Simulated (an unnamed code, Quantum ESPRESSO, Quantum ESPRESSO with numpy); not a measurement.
# Quantum ESPRESSO and the unnamed code on the carriers of LiC, part 2 of 5

Aim: do two plane-wave programs agree on the gap, masses and deformation potentials of LiC?

Quantum ESPRESSO 7.5 and the unnamed code; DFT PBEsol, scalar-relativistic, plane waves, PseudoDojo stringent norm-conserving pseudopotentials (the session's first sound run).

So far, gap on the ground-state mesh (eV): step 2 (ground state, Quantum ESPRESSO) 3.43.

**3. Bands over the whole zone, Quantum ESPRESSO**

A mesh of 12×12×12 points at fixed density shows where the extrema lie and feeds the interpolation.

nscf.in reads:

```
 &control
  verbosity = 'high'
    calculation='nscf',
    prefix='x',
    outdir='./tmp',
    pseudo_dir='./pseudo',
 /
 &system
  nbnd = 17
    ibrav=0,
    nat=4,
    ntyp=2,
    ecutwfc=96.0,
    occupations='fixed',
 /
 &electrons
  diago_full_acc = .true.
  diago_thr_init = 1.0d-9
    conv_thr=1.0d-12,
    mixing_beta=0.7,
    electron_maxstep=100,
 /
ATOMIC_SPECIES
 Li      6.9400  Li.upf
 C      12.0110  C.upf
CELL_PARAMETERS angstrom
    -1.826000000    2.415600000    2.717200000
     1.826000000   -2.415600000    2.717200000
     1.826000000    2.415600000   -2.717200000
ATOMIC_POSITIONS crystal
 Li     0.736000000   0.236000000   0.500000000
 Li     0.264000000   0.764000000   0.500000000
 C      0.126900000   0.000000000   0.126900000
 C      0.873100000   0.000000000   0.873100000
K_POINTS automatic
 12 12 12 0 0 0
```

Started as:

```sh
$ OMP_NUM_THREADS=1 mpirun -n 4 pw.x -nk 4 -in nscf.in > nscf.out
```

Output:

```text
[banner, memory and clock lines left out]
Program PWSCF v.7.5

     Atomic positions and unit cell read from directory:
     ./tmp/x.save/

     Message from routine setup:
     using ibrav=0 with symmetry is DISCOURAGED, use correct ibrav instead

     G-vector sticks info

     bravais-lattice index     =            0
     lattice parameter (alat)  =       7.6883  a.u.
     unit-cell volume          =     323.5221 (a.u.)^3
     number of atoms/cell      =            4
     number of atomic types    =            2
     number of electrons       =        14.00
     number of Kohn-Sham states=           17
     kinetic-energy cutoff     =      96.0000  Ry
     charge density cutoff     =     384.0000  Ry
     Exchange-correlation= PBESOL
                           (   1   4  10   8   0   0   0)

     celldm(1)=   7.688324  celldm(2)=   0.000000  celldm(3)=   0.000000
     celldm(4)=   0.000000  celldm(5)=   0.000000  celldm(6)=   0.000000

     crystal axes: (cart. coord. in units of alat)
               a(1) = (  -0.448816   0.593734   0.667865 )
               a(2) = (   0.448816  -0.593734   0.667865 )
               a(3) = (   0.448816   0.593734  -0.667865 )

     reciprocal axes: (cart. coord. in units 2 pi/alat)
               b(1) = (  0.000000  0.842127  0.748654 )
               b(2) = (  1.114043  0.000000  0.748654 )
               b(3) = (  1.114043  0.842127  0.000000 )

     PseudoPot. # 1 for Li read from file:
     ./pseudo/Li.upf
     Pseudo is Norm-conserving, Zval =  3.0
     Using radial grid of 1944 points,  4 beta functions with:
                l(1) =   0
                l(2) =   0
                l(3) =   1
                l(4) =   1

     PseudoPot. # 2 for C  read from file:
     ./pseudo/C.upf
     Pseudo is Norm-conserving + core correction, Zval =  4.0
     Using radial grid of 1248 points,  4 beta functions with:
                l(1) =   0
                l(2) =   0
                l(3) =   1
                l(4) =   1

     atomic species   valence    mass     pseudopotential
     Li                3.00     6.94000     Li( 1.00)
     C                 4.00    12.01100     C ( 1.00)

      8 Sym. Ops., with inversion, found

   Cartesian axes

     site n.     atom                  positions (alat units)
         1        Li     tau(   1) = (   0.0000000   0.5937344   0.3152324  )
         2        Li     tau(   2) = (   0.4488156   0.0000000   0.3526328  )
         3        C      tau(   3) = (   0.0000000   0.1506898  -0.0000000  )
         4        C      tau(   4) = (   0.0000000   1.0367791  -0.0000000  )

   Crystallographic axes

     site n.     atom                  positions (cryst. coord.)
         1        Li     tau(   1) = (  0.7360000  0.2360000  0.5000000  )
         2        Li     tau(   2) = (  0.2640000  0.7640000  0.5000000  )
         3        C      tau(   3) = (  0.1269000  0.0000000  0.1269000  )
         4        C      tau(   4) = (  0.8731000  0.0000000  0.8731000  )

     number of k points=   280
                       cart. coord. in units 2pi/alat
        k(    1) = (   0.0000000   0.0000000   0.0000000), wk =   0.0011574
        k(    2) = (   0.0928369   0.0701773   0.0000000), wk =   0.0046296
        k(    3) = (   0.1856739   0.1403546   0.0000000), wk =   0.0046296
        k(    4) = (   0.2785108   0.2105318   0.0000000), wk =   0.0046296
        k(    5) = (   0.3713477   0.2807091   0.0000000), wk =   0.0046296
        k(    6) = (   0.4641846   0.3508864   0.0000000), wk =   0.0046296
        [...]

                       cryst. coord.
        k(    1) = (   0.0000000   0.0000000   0.0000000), wk =   0.0011574
        k(    2) = (   0.0000000  -0.0000000   0.0833333), wk =   0.0046296
        k(    3) = (   0.0000000  -0.0000000   0.1666667), wk =   0.0046296
        k(    4) = (  -0.0000000   0.0000000   0.2500000), wk =   0.0046296
        k(    5) = (   0.0000000  -0.0000000   0.3333333), wk =   0.0046296
        k(    6) = (  -0.0000000   0.0000000   0.4166667), wk =   0.0046296
        [...]

     Dense  grid:    41077 G-vectors     FFT dimensions: (  48,  48,  48)

     The potential is recalculated from file :
     ./tmp/x.save/charge-density

     Starting wfcs are   12 randomized atomic wfcs +    5 random wfcs

     Band Structure Calculation
     Davidson diagonalization with overlap

     Computing kpt #:     1  of    70 on this pool

     Computing kpt #:     2  of    70 on this pool

     Computing kpt #:     3  of    70 on this pool

     Computing kpt #:     4  of    70 on this pool

     Computing kpt #:     5  of    70 on this pool

     Computing kpt #:     6  of    70 on this pool

     Computing kpt #:     7  of    70 on this pool

     Computing kpt #:     8  of    70 on this pool

     Computing kpt #:     9  of    70 on this pool

     Computing kpt #:    10  of    70 on this pool

     Computing kpt #:    11  of    70 on this pool

     Computing kpt #:    12  of    70 on this pool

     Computing kpt #:    13  of    70 on this pool

     Computing kpt #:    14  of    70 on this pool

     Computing kpt #:    15  of    70 on this pool

     Computing kpt #:    16  of    70 on this pool

[...]
Computing kpt #:    63  of    70 on this pool

     Computing kpt #:    64  of    70 on this pool

     Computing kpt #:    65  of    70 on this pool

     Computing kpt #:    66  of    70 on this pool

     Computing kpt #:    67  of    70 on this pool

     Computing kpt #:    68  of    70 on this pool

     Computing kpt #:    69  of    70 on this pool

     Computing kpt #:    70  of    70 on this pool

     ethr =  1.00E-09,  avg # of iterations = 28.1

     End of band structure calculation

          k = 0.0000 0.0000 0.0000 (  5101 PWs)   bands (ev):

   -41.8269 -41.7829 -11.4672  -1.2385  -1.0441   0.2697   0.4067   4.2605
     7.5204   8.3301  10.3818  10.9239  13.1883  13.4199  14.7867  16.1380
    17.4969

          k = 0.0928 0.0702 0.0000 (  5111 PWs)   bands (ev):

   -41.8263 -41.7833 -11.4481  -1.5489  -0.7342   0.1827   0.3254   4.4105
     7.2650   8.4481  10.2469  10.9177  13.4605  13.5463  14.9665  16.4103
    17.2922

          k = 0.1857 0.1404 0.0000 (  5121 PWs)   bands (ev):

   -41.8245 -41.7845 -11.3953  -1.8800  -0.5069  -0.0331   0.2181   4.8087
     6.5570   8.7764  10.2369  10.9378  13.5682  14.1868  15.3946  16.7419
    17.1406

          k = 0.2785 0.2105 0.0000 (  5111 PWs)   bands (ev):

   -41.8222 -41.7862 -11.3212  -2.1305  -0.6494  -0.2901   0.3401   5.3417
     5.6920   9.2505  10.5271  11.0536  13.4897  15.1142  15.7224  16.0230
    17.5778

     [... levels at further points cut ...]
          k =-1.1140-0.8421-0.7487 (  5160 PWs)   bands (ev):

   -41.8100 -41.7978 -11.1794  -2.9468  -1.3820  -0.3997  -0.0144   7.7993
     8.6937   8.7608   9.9826  12.3669  12.4572  12.7867  15.7241  17.6603
    18.6977

     highest occupied, lowest unoccupied level (ev):     0.8299    4.2605

     XML data file, pseudopotentials, collected wavefunctions
```

Numbers from this step:

```yaml
gap_on_the_band_mesh: 3.431 eV
```

**4. Effective masses, Quantum ESPRESSO**

Central differences along 13 directions give the curvature at each extremum. Two step lengths are used, which the caption names.

bands.in, as its differences from nscf.in of step 3:

```diff
@@ -2,3 +2,3 @@
   verbosity = 'high'
-    calculation='nscf',
+    calculation='bands',
     prefix='x',
@@ -34,3 +34,12 @@
  C      0.873100000   0.000000000   0.873100000
-K_POINTS automatic
- 12 12 12 0 0 0
+K_POINTS crystal
+ 265
+   0.000000000  0.000000000  0.000000000 1
+  -0.002324935  0.002324935  0.002324935 1
+   0.003075637 -0.003075637  0.003075637 1
+   0.003459646  0.003459646 -0.003459646 1
+   0.000530827 -0.000530827  0.003818782 1
+  -0.003818782  0.003818782 -0.000530827 1
+   0.000802362  0.004090317 -0.000802362 1
+  -0.004090317 -0.000802362  0.004090317 1
+      [... 257 more points cut here ...]
```

Started as:

```sh
$ OMP_NUM_THREADS=1 mpirun -n 4 pw.x -nk 4 -in bands.in > bands.out
```

Output:

```text
[banner, memory and clock lines left out]
Program PWSCF v.7.5

     Atomic positions and unit cell read from directory:
     ./tmp/x.save/

     Message from routine setup:
     using ibrav=0 with symmetry is DISCOURAGED, use correct ibrav instead

     G-vector sticks info

     bravais-lattice index     =            0
     lattice parameter (alat)  =       7.6883  a.u.
     unit-cell volume          =     323.5221 (a.u.)^3
     number of atoms/cell      =            4
     number of atomic types    =            2
     number of electrons       =        14.00
     number of Kohn-Sham states=           17
     kinetic-energy cutoff     =      96.0000  Ry
     charge density cutoff     =     384.0000  Ry
     Exchange-correlation= PBESOL
                           (   1   4  10   8   0   0   0)

     celldm(1)=   7.688324  celldm(2)=   0.000000  celldm(3)=   0.000000
     celldm(4)=   0.000000  celldm(5)=   0.000000  celldm(6)=   0.000000

     crystal axes: (cart. coord. in units of alat)
               a(1) = (  -0.448816   0.593734   0.667865 )
               a(2) = (   0.448816  -0.593734   0.667865 )
               a(3) = (   0.448816   0.593734  -0.667865 )

     reciprocal axes: (cart. coord. in units 2 pi/alat)
               b(1) = (  0.000000  0.842127  0.748654 )
               b(2) = (  1.114043  0.000000  0.748654 )
               b(3) = (  1.114043  0.842127  0.000000 )

     PseudoPot. # 1 for Li read from file:
     ./pseudo/Li.upf
     Pseudo is Norm-conserving, Zval =  3.0
     Using radial grid of 1944 points,  4 beta functions with:
                l(1) =   0
                l(2) =   0
                l(3) =   1
                l(4) =   1

     PseudoPot. # 2 for C  read from file:
     ./pseudo/C.upf
     Pseudo is Norm-conserving + core correction, Zval =  4.0
     Using radial grid of 1248 points,  4 beta functions with:
                l(1) =   0
                l(2) =   0
                l(3) =   1
                l(4) =   1

     atomic species   valence    mass     pseudopotential
     Li                3.00     6.94000     Li( 1.00)
     C                 4.00    12.01100     C ( 1.00)

      8 Sym. Ops., with inversion, found

   Cartesian axes

     site n.     atom                  positions (alat units)
         1        Li     tau(   1) = (   0.0000000   0.5937344   0.3152324  )
         2        Li     tau(   2) = (   0.4488156   0.0000000   0.3526328  )
         3        C      tau(   3) = (   0.0000000   0.1506898  -0.0000000  )
         4        C      tau(   4) = (   0.0000000   1.0367791  -0.0000000  )

   Crystallographic axes

     site n.     atom                  positions (cryst. coord.)
         1        Li     tau(   1) = (  0.7360000  0.2360000  0.5000000  )
         2        Li     tau(   2) = (  0.2640000  0.7640000  0.5000000  )
         3        C      tau(   3) = (  0.1269000  0.0000000  0.1269000  )
         4        C      tau(   4) = (  0.8731000  0.0000000  0.8731000  )

     number of k points=   265
                       cart. coord. in units 2pi/alat
        k(    1) = (   0.0000000   0.0000000   0.0000000), wk =   0.0075472
        k(    2) = (   0.0051802  -0.0000000  -0.0000000), wk =   0.0075472
        k(    3) = (   0.0000000   0.0051802   0.0000000), wk =   0.0075472
        k(    4) = (   0.0000000   0.0000000   0.0051802), wk =   0.0075472
        k(    5) = (   0.0036629   0.0036629   0.0000000), wk =   0.0075472
        k(    6) = (   0.0036629  -0.0036629  -0.0000000), wk =   0.0075472
        [...]

                       cryst. coord.
        k(    1) = (   0.0000000   0.0000000   0.0000000), wk =   0.0075472
        k(    2) = (  -0.0023249   0.0023249   0.0023249), wk =   0.0075472
        k(    3) = (   0.0030756  -0.0030756   0.0030756), wk =   0.0075472
        k(    4) = (   0.0034596   0.0034596  -0.0034596), wk =   0.0075472
        k(    5) = (   0.0005308  -0.0005308   0.0038188), wk =   0.0075472
        k(    6) = (  -0.0038188   0.0038188  -0.0005308), wk =   0.0075472
        [...]

     Dense  grid:    41077 G-vectors     FFT dimensions: (  48,  48,  48)

     The potential is recalculated from file :
     ./tmp/x.save/charge-density

     Starting wfcs are   12 randomized atomic wfcs +    5 random wfcs

     Band Structure Calculation
     Davidson diagonalization with overlap

     Computing kpt #:     1  of    67 on this pool

     Computing kpt #:     2  of    67 on this pool

     Computing kpt #:     3  of    67 on this pool

     Computing kpt #:     4  of    67 on this pool

     Computing kpt #:     5  of    67 on this pool

     Computing kpt #:     6  of    67 on this pool

     Computing kpt #:     7  of    67 on this pool

     Computing kpt #:     8  of    67 on this pool

     Computing kpt #:     9  of    67 on this pool

     Computing kpt #:    10  of    67 on this pool

     Computing kpt #:    11  of    67 on this pool

     Computing kpt #:    12  of    67 on this pool

     Computing kpt #:    13  of    67 on this pool

     Computing kpt #:    14  of    67 on this pool

     Computing kpt #:    15  of    67 on this pool

     Computing kpt #:    16  of    67 on this pool

[...]
Computing kpt #:    60  of    67 on this pool

     Computing kpt #:    61  of    67 on this pool

     Computing kpt #:    62  of    67 on this pool

     Computing kpt #:    63  of    67 on this pool

     Computing kpt #:    64  of    67 on this pool

     Computing kpt #:    65  of    67 on this pool

     Computing kpt #:    66  of    67 on this pool

     Computing kpt #:    67  of    67 on this pool

     ethr =  1.00E-09,  avg # of iterations = 26.4

     End of band structure calculation

          k = 0.0000 0.0000 0.0000 (  5101 PWs)   bands (ev):

   -41.8269 -41.7829 -11.4672  -1.2385  -1.0441   0.2697   0.4067   4.2605
     7.5204   8.3301  10.3818  10.9239  13.1883  13.4199  14.7867  16.1380
    17.4969

          k = 0.0052-0.0000-0.0000 (  5101 PWs)   bands (ev):

   -41.8269 -41.7829 -11.4672  -1.2385  -1.0441   0.2696   0.4065   4.2607
     7.5197   8.3304  10.3817  10.9238  13.1893  13.4201  14.7871  16.1387
    17.4967

          k = 0.0000 0.0052 0.0000 (  5101 PWs)   bands (ev):

   -41.8269 -41.7829 -11.4672  -1.2431  -1.0394   0.2694   0.4067   4.2610
     7.5202   8.3303  10.3810  10.9242  13.1884  13.4206  14.7871  16.1381
    17.4960

          k = 0.0000 0.0000 0.0052 (  5103 PWs)   bands (ev):

   -41.8269 -41.7829 -11.4672  -1.2388  -1.0442   0.2698   0.4066   4.2610
     7.5205   8.3303  10.3820  10.9238  13.1887  13.4207  14.7813  16.1425
    17.4964

     [... levels at further points cut ...]
          k = 0.2636 0.4182-0.0299 (  5130 PWs)   bands (ev):

   -41.8179 -41.7900 -11.2491  -2.6808  -0.7572  -0.6548   0.7536   5.4847
     6.4882   9.6550  10.4710  12.0134  13.0397  14.1708  14.8473  16.7641
    17.8896

     XML data file, pseudopotentials, collected wavefunctions
```

Numbers from this step:

```yaml
gap: 3.431 eV
least_direct_gap_at_the_extrema: 3.695 eV
```

Principal masses from central differences at 0.008 and 0.03 1/Å; none where several bands meet, where no mass tensor could be fitted or where the gap at the point is too small for a parabola; 0.04 and 0.08 1/Å away from Γ, extrapolated to zero step, since the plane-wave count jumps with k. Band extrema:

| band | point | k1 | k2 | k3 | valleys in the zone | degeneracy | E - E_VBM (eV) | direct gap there (eV) | m1 (m_e) | m2 (m_e) | m3 (m_e) | DOS mass of one valley (m_e) | conductivity mass (m_e) | non-parabolicity (1/eV) |
| --- | --- | --- | --- | --- | --- | --- | --- | --- | --- | --- | --- | --- | --- | --- |
| conduction | Γ | 0 | 0 | 0 | 1 | 1 | 3.431 | 3.854 | 0.473 | 0.491 | 1.3 | 0.67 | 0.609 | - |
| conduction | T | 0 | 0 | -0.5 | 2 | 1 | 3.497 | 3.695 | 0.628 | 0.885 | 0.931 | 0.803 | 0.79 | - |
| conduction | R | 0 | -0.5 | 0 | 2 | 1 | 3.677 | 4.495 | 0.452 | 1.43 | 1.65 | 1.02 | 0.853 | - |
| valence | W | 0.25 | 0.25 | 0.25 | 2 | 1 | 0 | 4.107 | 0.921 | 3.36 | 4.27 | 2.36 | 1.85 | - |
| valence | (0.16,-0.16,0.37) | 0.1612 | -0.1612 | 0.3709 | 4 | 1 | -0.063 | 4.968 | 0.924 | 3.53 | 4.43 | 2.44 | 1.89 | - |

Cartesian directions of the cell. Directional masses, by row:

| band | point | branch from the edge | offset from the edge (eV) | m along 100 (m_e) | m along 010 (m_e) | m along 001 (m_e) | m along 110 (m_e) | m along 101 (m_e) | m along 011 (m_e) | m along 111 (m_e) |
| --- | --- | --- | --- | --- | --- | --- | --- | --- | --- | --- |
| conduction | Γ | 1 | 0 | 1.29 | 0.473 | 0.491 | 0.693 | 0.713 | 0.481 | 0.609 |
| conduction | T | 1 | 0 | 0.645 | 0.854 | 0.931 | 0.814 | 0.762 | 0.891 | 0.849 |
| conduction | R | 1 | 0 | 0.683 | 1.43 | 0.739 | 0.924 | 1.65 | 0.973 | 1.57 |
| valence | W | 1 | 0 | 4.27 | 0.921 | 3.36 | 1.52 | 3.76 | 1.45 | 1.85 |
| valence | (0.16,-0.16,0.37) | 1 | 0 | 3.47 | 0.929 | 4.43 | 1.61 | 3.89 | 1.54 | 2.05 |

The refined gap is 3.431 eV, within a few meV of the value on the ground-state mesh.

**5. Transport from the interpolated bands, Quantum ESPRESSO**

Boltzmann transport with one relaxation time: doping only moves the chemical potential, and τ drops out of the Seebeck and Hall coefficients.

This step: DFT PBEsol, scalar-relativistic, plane waves, PseudoDojo stringent norm-conserving pseudopotentials (Quantum ESPRESSO with numpy post-processing).

This step gave:

```yaml
hole_density_of_states_mass_at_300_k: 4.69 m_e, all valleys
electron_density_of_states_mass_at_300_k: 0.745 m_e, all valleys; rough where light
gap_used: 3.431 eV
```

Mean of the diagonal. Table of Seebeck coefficient by n-type doping:

| n-type doping (cm^-3) | 300 K (μV/K) | 600 K (μV/K) | 900 K (μV/K) |
| --- | --- | --- | --- |
| 1.0e17 | -693 | -832 | -909 |
| 1.0e18 | -495 | -634 | -711 |
| 3.0e18 | -403 | -540 | -616 |
| 1.0e19 | -306 | -437 | -513 |
| 3.0e19 | -228 | -346 | -420 |
| 1.0e20 | -156 | -252 | -320 |
| 3.0e20 | -98.1 | -176 | -236 |
| 1.0e21 | -58.2 | -112 | -157 |

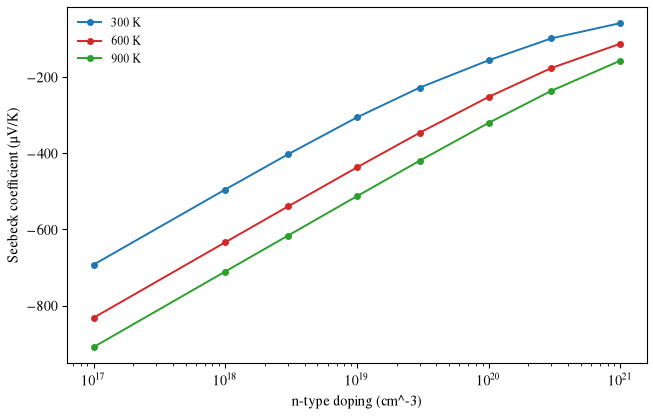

Seebeck coefficient, plotted against n-type doping.

Mean of the diagonal. Table of Seebeck coefficient by p-type doping:

| p-type doping (cm^-3) | 300 K (μV/K) | 600 K (μV/K) | 900 K (μV/K) |
| --- | --- | --- | --- |
| 1.0e17 | 910 | 1009 | 1051 |
| 1.0e18 | 712 | 811 | 853 |
| 3.0e18 | 617 | 716 | 758 |
| 1.0e19 | 514 | 613 | 654 |
| 3.0e19 | 420 | 518 | 560 |
| 1.0e20 | 321 | 415 | 456 |
| 3.0e20 | 236 | 322 | 362 |
| 1.0e21 | 156 | 223 | 260 |

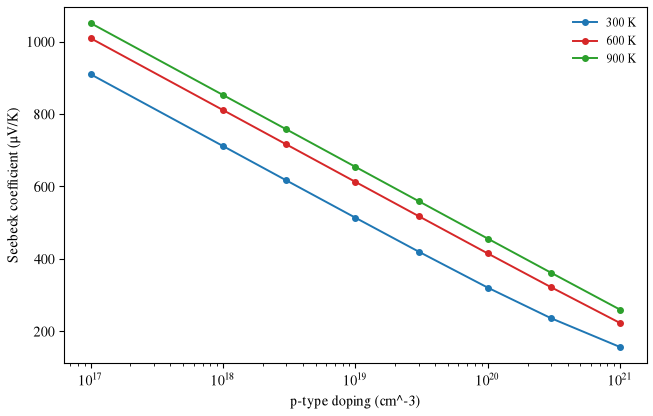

Seebeck coefficient against p-type doping.

Settings: bands on 12×12×12 points, 1647 star functions (5 a point), sums on 63×72×77; no shift of the gap.

(Continued in part 3 of 5.)

[Launcher and loader lines and one remark on files are left out of these logs.]

[Logs are printed without paths, hosts, clocks, repeated set-up lines and the standing remarks that a program may print on its own settings, such as how far it seeks lower states.]

[Hosts, paths, dates, database ids (printed as entryN), source tags and the programs' standing remarks are cut or masked in the printed files.]
